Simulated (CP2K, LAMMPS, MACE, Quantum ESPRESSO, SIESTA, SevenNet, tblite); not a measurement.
# Pressure against volume in a static frame of Li+ BF4- in gamma-butyrolactone and acetonitrile and diethyl carbonate from 360 K (102 atoms), QE, PBE+D3(BJ)

Density of this cell: 1.06 g/cm³. The cell holds 102 atoms: 30 C, 12 O, 50 H, 4 N, 1 B, 4 F and 1 Li. Its edges and angles: a = 10.567 Å, b = 10.567 Å, c = 10.567 Å, α = 90.0°, β = 90.0°, γ = 90.0°. 3 gamma-butyrolactone, 4 acetonitrile, 2 diethyl carbonate, 1 Li+, 1 BF4- placed at random, at 1.06 g/cm³; overlaps pushed apart, then 10 ps at 550 K with stiff harmonic cages for PF6 and BF4 with UFF radii; Joung-Cheatham ions (J. Phys. Chem. B 112, 9020 (2008)); MMFF94 bonds, angles, torsions, charges and radii (Halgren, J. Comput. Chem. 17, 490 (1996)) in harmonic and 12-6 forms; charges of ions scaled by 0.8. Snapshot after 30 ps at 360 K and fixed volume. Then the atoms were relaxed with MACE MP-0b3 medium in the fixed cell.

Calculated with Quantum ESPRESSO 7.5: PBE+D3(BJ); plane waves, 90/360 Ry; k-points Γ. The unchanged cell has V0 = 11.568 Å³ an atom and P0 = -0.824 GPa. It is scaled evenly, and MACE MP-0b3 medium relaxes the atoms at each volume before the single point.

```
volume (Å³/atom)  pressure (GPa)
          10.874               ?
          11.221         -0.7107
          11.915         -0.9537
          12.262          -1.043
```

Task: Fit a second-order expansion in ln V to the rows given and extrapolate to the withheld row.

**Working.**

To second order in u = ln(V/V0), P = P0 − B u + ½ B B′ u², with B the bulk modulus at V0 and B′ its pressure derivative. So v = (P − P0)/u is a line in u, with intercept −B and slope ½ B B′.

```
         u   v (GPa)
-0.0304592  -3.71973
 0.0295588  -4.38786
 0.0582689  -3.75329
```

With n = 3: mean u = 0.0191228, mean v = -3.95363, Σ(u − ū)² = 0.0040997, Σ(u − ū)(v − v̄) = -0.0082863. Slope b = -0.0082863 / 0.0040997 = -2.0212; intercept a = v̄ − b ū = -3.9150.

So B = 3.91 GPa and B′ = 2b/B = -1.0. At the withheld volume u = -0.06188, v = a + b u = -3.790 GPa, and P = P0 + u v.

Prediction at 10.874: -0.5895 GPa. The run gave -0.5477 GPa, so the fit is low by 0.042 GPa (7.6 % of the value).

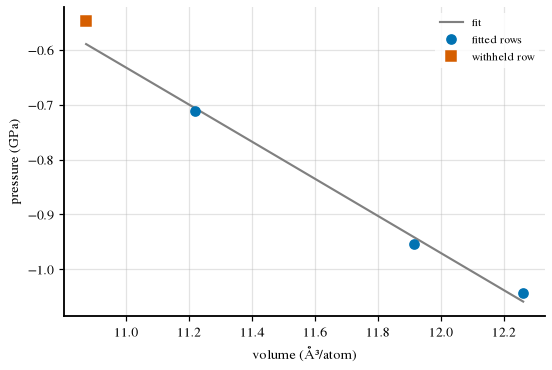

The fit, the rows that it rests on and the withheld row.

B′ = -1.0 rests on three points, and the miss at the fourth puts it in doubt. Among the rows given, the largest miss of the fit is at 12.262, by 0.016 GPa (3.3 % of the range of the table).

Limits: Static cells at zero temperature, with the cell shape held. The atoms follow MACE MP-0b3 medium, not this level's own minimum.

Measured cost of this study's runs, whether or not they are used above (LiBH50C30N4O12F4, 102 atoms), on shared hosts:

| program | run | level | k-mesh | hardware | runs | wall time |
| --- | --- | --- | --- | --- | --- | --- |
| Quantum ESPRESSO's pw.x | SCF | PBE+D3(BJ) | 1×1×1 | 4 MPI ranks of Arm Neoverse V2 | 5 | 76 to 90 s each |

[Logs are printed without paths, hosts, clocks, repeated set-up lines and the standing remarks that a program may print on its own settings, such as how far it seeks lower states.]

[Hosts, paths, dates, database ids (printed as entryN), source tags and the programs' standing remarks are cut or masked in the printed files.]

[The MMFF94 radii named for the starting cell were scaled by 0.96; in molecules described by MMFF94, hydrogen bound to N, O or S took a small fixed 12-6 site in their place.]
